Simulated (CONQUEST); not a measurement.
**Run report: Ge, density-of-states run**

System: Ge (slab, 12 atoms in the cell).
Method: Kohn-Sham DFT of a periodic cell, B86bPBE, PseudoDojo NC PBE, no spin polarisation (CONQUEST 1.3).

The structure derives from a Materials Project entry. It belongs to a series of runs on one base structure; here: the (0 0 1) slab of Ge, cut from the database cell, not relaxed.

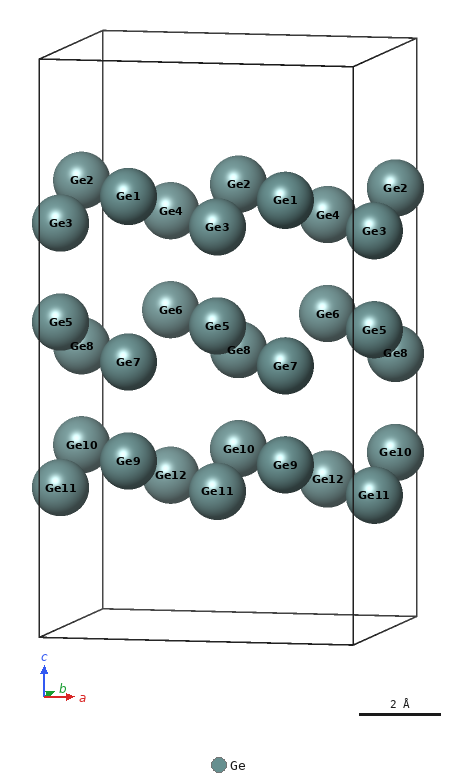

*The structure as given in the input (spheres-only view of the 2 × 1 repeat of the cell, with the vacuum cut short, seen slightly off an axis; atoms are numbered from 1 in the order of the input).*

Input
```
IO.Title Ge
IO.Coordinates coords.dat
IO.FractionalAtomicCoords F
IO.Iprint 2
IO.Iprint_init 1
General.NumberOfSpecies 1
General.PseudopotentialType hamann
General.FunctionalType -105130
General.DifferentFunctional T
AtomMove.TypeOfRun static
AtomMove.FullStress T
Grid.GridCutoff 80
DM.SolutionMethod diagon
Diag.MPMesh T
Diag.GammaCentred T
Diag.MPMeshX 6
Diag.MPMeshY 4
Diag.MPMeshZ 1
Diag.kT 0.00183747
minE.SCTolerance 1e-6
SC.MaxIters 100
IO.AtomChargeOutput T
SC.KerkerPreCondition T
SC.KerkerFactor 0.3
SC.LinearMixingFactor 0.3
IO.writeDOS T
IO.write_proj_DOS T
%block ChemicalSpeciesLabel
1 72.610 Ge
%endblock
```

Machine: 1 thread of Intel Xeon (Granite Rapids), 12 GiB of memory available, shared host.

Run as:
```bash
Conquest, then PostProcessCQ with the Process lines added to Conquest_input
```

What the program printed
```
Simulation cell dimensions:     7.5543 a0 x    13.0845 a0 x    42.3858 a0

      Atomic coordinates (a0)
         Atom         X         Y         Z  Species
            1    3.7772    2.1808   28.2128        1
            2   -0.0000    8.7230   28.2128        1
            3    0.0000    4.3615   26.6440        1
            4    3.7772   10.9038   26.6440        1
            5    0.0000    4.3615   21.9773        1
            6    3.7772   10.9038   21.9773        1
            7    3.7772    2.1808   20.4085        1
            8   -0.0000    8.7230   20.4085        1
            9    3.7772    2.1808   15.7418        1
           10   -0.0000    8.7230   15.7418        1
           11    0.0000    4.3615   14.1729        1
           12    3.7772   10.9038   14.1729        1

         Monkhorst-Pack mesh:   6 x   4 x   1 gamma-centred
        This calculation includes non-local pseudopotentials,
         with a maximum core radius of      7.09479220

    Job title: Ge
    Job to be run: static calculation

    Ground state search:
      Support functions represented with PAO basis
      1:1 PAO to SF mapping
      Non-spin-polarised electrons
      Solving for the K matrix using diagonalisation
      Using Fermi-Dirac smearing

    Integration grid size:     32 x   60 x  180

    Integration grid spacing:  0.236 a0 x 0.218 a0 x 0.235 a0

    Number of species:  1
    --------------------------------------------------------
    |   #  mass (au)  Charge (e)  SF Rad (a0)  NSF  Label  |
    --------------------------------------------------------
    |   1     72.610      14.000        7.554   14  Ge     |
    --------------------------------------------------------
          SCF tolerance:                 0.00000100
          SCF iterations:               100

    LibXC version:  6. 2. 2
    Using the GGA functional Becke 86 with modified gradient correction
    Using the GGA functional Perdew, Burke & Ernzerhof

           radial cut-off to be used is taken to be max PAO cut-off radius for this species:    7.094792

           greatest ang. mom. for making density from PAOs:  2
    Minimum blocs/proc is     5400. Maximum blocs/proc is     5400
    set_atom_dens: In set_atomic_density, electrons :     168.000000000000
 matrix_size & matrix_size_padH =          168         168

    Screened ion int: energy:    -841.560739766856 Ha

    new_SC_potl: Starting.  Tolerance:  0.10000E-05

    PulayMixSC: Starting Pulay mixing, A_up =  0.300 A_dn =  0.300
    PulayMixSC: Spin non-polarised calculation.
    PulayMixSC: with Kerker preconditioning, q0 =  0.300
          Harris-Foulkes Energy            :     -1072.217927653992547 Ha
          GroundState Energy (E-(1/2)TS)   :     -1072.219190225434659 Ha
          Free Energy (E-TS)               :     -1072.220452796876771 Ha
          DFT Total Energy                 :     -1072.173159845253849 Ha
          Total number of electrons        :       167.999999999994799
    PulayMixSC: Pulay iteration     1 residual:              0.79979E-03
          Harris-Foulkes Energy            :     -1072.208090324046225 Ha
          GroundState Energy (E-(1/2)TS)   :     -1072.209355050689965 Ha
          Free Energy (E-TS)               :     -1072.210619777333932 Ha
          DFT Total Energy                 :     -1072.176269440705255 Ha
          Total number of electrons        :       168.000050214736547
    PulayMixSC: Pulay iteration     2 residual:              0.65677E-03
          Harris-Foulkes Energy            :     -1072.185449853890304 Ha
          GroundState Energy (E-(1/2)TS)   :     -1072.186726727654786 Ha
          Free Energy (E-TS)               :     -1072.188003601419268 Ha
          DFT Total Energy                 :     -1072.183030831911083 Ha
          Total number of electrons        :       168.000229558324293
    PulayMixSC: Pulay iteration     3 residual:              0.18790E-03
          Harris-Foulkes Energy            :     -1072.184143845400740 Ha
          GroundState Energy (E-(1/2)TS)   :     -1072.185427213466255 Ha
          Free Energy (E-TS)               :     -1072.186710581531770 Ha
          DFT Total Energy                 :     -1072.183581938543739 Ha
          Total number of electrons        :       168.000149209930015
    PulayMixSC: Pulay iteration     4 residual:              0.51553E-04
          Harris-Foulkes Energy            :     -1072.184065300756174 Ha
          GroundState Energy (E-(1/2)TS)   :     -1072.185349748453064 Ha
          Free Energy (E-TS)               :     -1072.186634196149953 Ha
          DFT Total Energy                 :     -1072.183723494184960 Ha
          Total number of electrons        :       168.000147101916184
    PulayMixSC: Pulay iteration     5 residual:              0.36733E-04
          Harris-Foulkes Energy            :     -1072.183973971968499 Ha
          GroundState Energy (E-(1/2)TS)   :     -1072.185259707001023 Ha
          Free Energy (E-TS)               :     -1072.186545442033548 Ha
          DFT Total Energy                 :     -1072.183832409608840 Ha
          Total number of electrons        :       168.000166345931035
    PulayMixSC: Pulay iteration     6 residual:              0.19548E-04
          Harris-Foulkes Energy            :     -1072.183964147201777 Ha
          GroundState Energy (E-(1/2)TS)   :     -1072.185250113086113 Ha
          Free Energy (E-TS)               :     -1072.186536078970448 Ha
          DFT Total Energy                 :     -1072.183884657620183 Ha
          Total number of electrons        :       168.000152114509035
    PulayMixSC: Pulay iteration     7 residual:              0.73487E-05
          Harris-Foulkes Energy            :     -1072.183964786418073 Ha
          GroundState Energy (E-(1/2)TS)   :     -1072.185250745033045 Ha
          Free Energy (E-TS)               :     -1072.186536703648017 Ha
          DFT Total Energy                 :     -1072.183888543053399 Ha
          Total number of electrons        :       168.000153501374513
    PulayMixSC: Pulay iteration     8 residual:              0.65017E-05
          Harris-Foulkes Energy            :     -1072.183965580280756 Ha
          GroundState Energy (E-(1/2)TS)   :     -1072.185251438781279 Ha
          Free Energy (E-TS)               :     -1072.186537297282030 Ha
          DFT Total Energy                 :     -1072.183905826093905 Ha
          Total number of electrons        :       168.000160455958081
    PulayMixSC: Pulay iteration     9 residual:              0.38746E-05
          Harris-Foulkes Energy            :     -1072.183965428044758 Ha
          GroundState Energy (E-(1/2)TS)   :     -1072.185251272407413 Ha
          Free Energy (E-TS)               :     -1072.186537116769841 Ha
          DFT Total Energy                 :     -1072.183908840828281 Ha
          Total number of electrons        :       168.000160141218430
    PulayMixSC: Pulay iteration    10 residual:              0.36552E-05
          Harris-Foulkes Energy            :     -1072.183961852912944 Ha
          GroundState Energy (E-(1/2)TS)   :     -1072.185247624577869 Ha
          Free Energy (E-TS)               :     -1072.186533396242794 Ha
          DFT Total Energy                 :     -1072.183924136578753 Ha
          Total number of electrons        :       168.000160101155842
    PulayMixSC: Pulay iteration    11 residual:              0.28290E-05
          Harris-Foulkes Energy            :     -1072.183960366844076 Ha
          GroundState Energy (E-(1/2)TS)   :     -1072.185246122561921 Ha
          Free Energy (E-TS)               :     -1072.186531878279993 Ha
          DFT Total Energy                 :     -1072.183930106916250 Ha
          Total number of electrons        :       168.000159457953316
    PulayMixSC: Pulay iteration    12 residual:              0.26370E-05
          Harris-Foulkes Energy            :     -1072.183959370875755 Ha
          GroundState Energy (E-(1/2)TS)   :     -1072.185245108602885 Ha
          Free Energy (E-TS)               :     -1072.186530846330243 Ha
          DFT Total Energy                 :     -1072.183934068673352 Ha
          Total number of electrons        :       168.000159396725508
    PulayMixSC: Pulay iteration    13 residual:              0.25071E-05
          Harris-Foulkes Energy            :     -1072.183957025690233 Ha
          GroundState Energy (E-(1/2)TS)   :     -1072.185242697290505 Ha
          Free Energy (E-TS)               :     -1072.186528368891004 Ha
          DFT Total Energy                 :     -1072.183940472420545 Ha
          Total number of electrons        :       168.000161123587162
    PulayMixSC: Pulay iteration    14 residual:              0.21433E-05
          Harris-Foulkes Energy            :     -1072.183955971344858 Ha
          GroundState Energy (E-(1/2)TS)   :     -1072.185241608569868 Ha
          Free Energy (E-TS)               :     -1072.186527245794650 Ha
          DFT Total Energy                 :     -1072.183942693894096 Ha
          Total number of electrons        :       168.000160058012142
    PulayMixSC: Pulay iteration    15 residual:              0.20023E-05
          Harris-Foulkes Energy            :     -1072.183955636874316 Ha
          GroundState Energy (E-(1/2)TS)   :     -1072.185241221999831 Ha
          Free Energy (E-TS)               :     -1072.186526807125347 Ha
          DFT Total Energy                 :     -1072.183944931932729 Ha
          Total number of electrons        :       168.000156991158832
    PulayMixSC: Pulay iteration    16 residual:              0.18149E-05
          Harris-Foulkes Energy            :     -1072.183955455037676 Ha
          GroundState Energy (E-(1/2)TS)   :     -1072.185241007702189 Ha
          Free Energy (E-TS)               :     -1072.186526560366474 Ha
          DFT Total Energy                 :     -1072.183945866950580 Ha
          Total number of electrons        :       168.000156875107649
    PulayMixSC: Pulay iteration    17 residual:              0.17292E-05
          Harris-Foulkes Energy            :     -1072.183953883072718 Ha
          GroundState Energy (E-(1/2)TS)   :     -1072.185239251638450 Ha
          Free Energy (E-TS)               :     -1072.186524620204182 Ha
          DFT Total Energy                 :     -1072.183950504658469 Ha
          Total number of electrons        :       168.000158890124965
    PulayMixSC: Pulay iteration    18 residual:              0.13615E-05
          Harris-Foulkes Energy            :     -1072.183954445805512 Ha
          GroundState Energy (E-(1/2)TS)   :     -1072.185239795566076 Ha
          Free Energy (E-TS)               :     -1072.186525145326641 Ha
          DFT Total Energy                 :     -1072.183951123814950 Ha
          Total number of electrons        :       168.000158547365061
    PulayMixSC: Pulay iteration    19 residual:              0.13241E-05
          Harris-Foulkes Energy            :     -1072.183956292149787 Ha
          GroundState Energy (E-(1/2)TS)   :     -1072.185241575958571 Ha
          Free Energy (E-TS)               :     -1072.186526859767355 Ha
          DFT Total Energy                 :     -1072.183951932162699 Ha
          Total number of electrons        :       168.000160486425301
    PulayMixSC: Pulay iteration    20 residual:              0.12107E-05
          Harris-Foulkes Energy            :     -1072.183956821127140 Ha
          GroundState Energy (E-(1/2)TS)   :     -1072.185242070189361 Ha
          Free Energy (E-TS)               :     -1072.186527319251354 Ha
          DFT Total Energy                 :     -1072.183951829298167 Ha
          Total number of electrons        :       168.000161931561848
    PulayMixSC: Pulay iteration    21 residual:              0.11604E-05
          Harris-Foulkes Energy            :     -1072.183957826859114 Ha
          GroundState Energy (E-(1/2)TS)   :     -1072.185243041806416 Ha
          Free Energy (E-TS)               :     -1072.186528256753945 Ha
          DFT Total Energy                 :     -1072.183952310941550 Ha
          Total number of electrons        :       168.000160000031116
    PulayMixSC: Pulay iteration    22 residual:              0.11035E-05
          Harris-Foulkes Energy            :     -1072.183958670887705 Ha
          GroundState Energy (E-(1/2)TS)   :     -1072.185243864596487 Ha
          Free Energy (E-TS)               :     -1072.186529058305496 Ha
          DFT Total Energy                 :     -1072.183952523592097 Ha
          Total number of electrons        :       168.000158093816111
    PulayMixSC: Pulay iteration    23 residual:              0.10619E-05
          Harris-Foulkes Energy            :     -1072.183960172578509 Ha
          GroundState Energy (E-(1/2)TS)   :     -1072.185245348829312 Ha
          Free Energy (E-TS)               :     -1072.186530525080343 Ha
          DFT Total Energy                 :     -1072.183952748010142 Ha
          Total number of electrons        :       168.000156808380524
    PulayMixSC: Pulay iteration    24 residual:              0.10169E-05
          Harris-Foulkes Energy            :     -1072.183960886158957 Ha
          GroundState Energy (E-(1/2)TS)   :     -1072.185246059319297 Ha
          Free Energy (E-TS)               :     -1072.186531232479410 Ha
          DFT Total Energy                 :     -1072.183952985215910 Ha
          Total number of electrons        :       168.000157252677042
    PulayMixSC: Pulay iteration    25 residual:              0.99933E-06
    PulayMixSC: Reached SCF tolerance of  0.99933E-06 after     25 iterations
      | Number of electrons      =       168.000157
      |* band energy as 2Tr[K.H] =      -148.905427484183917 Ha
      |  screened ion-ion energy =      -841.560739766856045 Ha
      |  Ha correction           =         6.096831438323640 Ha
      |  XC correction           =       -87.814635941568113 Ha
      | GS Energy as E-(1/2)TS   =     -1072.185246059319297 Ha
      | Free Energy as E-TS      =     -1072.186531232479410 Ha
      |* Harris-Foulkes energy   =     -1072.183960886158957 Ha
      |* DFT total energy        =     -1072.183952985215910 Ha
      |  estimated accuracy      =        -0.000007900943046 Ha
    get_E_and_F: Change in energy during last step of electronic optimisation: -0.71358E-06

    BIBLIOGRAPHY: Please consider citing the following references in the conquest.bib file

    CONQUEST:         Bowler2002pt, Miyazaki2004, Nakata2020
    Basis:            Bowler2019
    DM:               Bowler:2006xr
    Pseudopotentials: Hamann2013, Bowler2019
    XC references from LibXC:
      A. D. Becke.,  J. Chem. Phys. 84, 4524 (1986)
      J. P. Perdew, K. Burke, and M. Ernzerhof.,  Phys. Rev. Lett. 77, 3865 (1996)

    Warnings written to file Conquest_warnings; please check
```

File coords.dat
```
    7.5543424030     0.0000000000     0.0000000000
    0.0000000000    13.0845048603     0.0000000000
    0.0000000000     0.0000000000    42.3857938945
12
  3.7771711637   2.1807507882  28.2128479420 1 T T T
  7.5543423652   8.7230032184  28.2128479420 1 T T T
  0.0000000378   4.3615016419  26.6439628733 1 T T T
  3.7771712392  10.9037540720  26.6439628733 1 T T T
  0.0000000378   4.3615016419  21.9773394816 1 T T T
  3.7771712392  10.9037540720  21.9773394816 1 T T T
  3.7771711637   2.1807507882  20.4084544129 1 T T T
  7.5543423652   8.7230032184  20.4084544129 1 T T T
  3.7771711637   2.1807507882  15.7418310212 1 T T T
  7.5543423652   8.7230032184  15.7418310212 1 T T T
  0.0000000378   4.3615016419  14.1729459525 1 T T T
  3.7771712392  10.9037540720  14.1729459525 1 T T T
```

File PostProcessCQ.log
```
CONQUEST charge density conversion and STM image simulation

D. R. Bowler (UCL) and A. Nakata (NIMS)

  Creating projected density of states (pDOS); also generating DOS

  Calculating density of states (DOS)
    Reading k-points from eigenvalues file, not setting from input file
    Fermi level:     -0.17400 Ha   (=    -4.735 eV)
  Reading bands between   -0.100E+13Ha and    0.100E+13Ha
  Bands     1 to   168 were written out by CONQUEST
  DOS lower limit set by user:     -0.97400 Ha
  DOS upper limit set by user:      0.32600 Ha
  Sigma set by user:     0.002000 Ha
  Dividing DOS into   301 bins of width     0.004387 Ha
 iDOS_low is    60.000000006000484
  DOS between      -0.982 Ha and Ef integrates to       47.849 electrons
  DOS between      -0.982 Ha and       0.334 Ha integrates to      127.453 electrons

  Calculating projected density of states (DOS)
    Resolving in l
    Producing pDOS for all atoms in cell
  Opening block file: hilbert_make_blk.dat
  Original run on        1 processors
  Results of integrating pDOS between      -0.982 and       0.334 Ha (electrons per atom).
       Atom       Total        l=0        l=1        l=2
          1       3.963      1.614      2.257      0.092
          2       3.963      1.614      2.257      0.092
          3       4.033      1.510      2.361      0.162
          4       4.033      1.510      2.361      0.162
          5       3.967      1.517      2.325      0.125
          6       3.967      1.517      2.325      0.125
          7       3.967      1.517      2.325      0.125
          8       3.967      1.517      2.325      0.125
          9       4.033      1.510      2.361      0.162
         10       4.033      1.510      2.361      0.162
         11       3.963      1.614      2.257      0.092
         12       3.963      1.614      2.257      0.092
  Integrated pDOS:      47.849 electrons
```

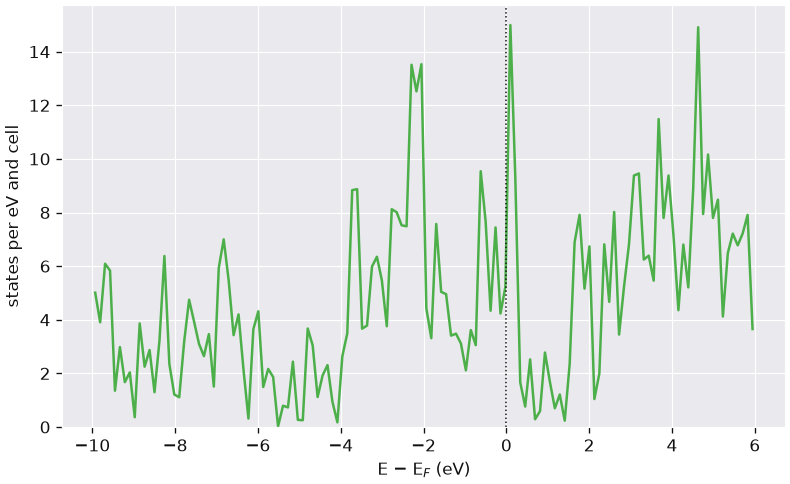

*Density of states from the levels on the mesh of the run, whose fine structure reflects that mesh, with energies from the Fermi level of the run.*

At the top of the window the curve may fall because the computed bands end.

Summary

- outcome: converged
- electrons treated: 168
- free energy: −29175.6818 eV
- Fermi energy of the self-consistent step: −4.735 eV
- gap on the k-point mesh: none (metallic)
- wall time: 67 s
- peak memory: 0.85 GiB

Further notes kept with the run: read_and_write: Functional in input file differs to pseudopotential but proceeding: -105130 101. Points of doubt noted for this run: potential of other functional; small atomic basis.
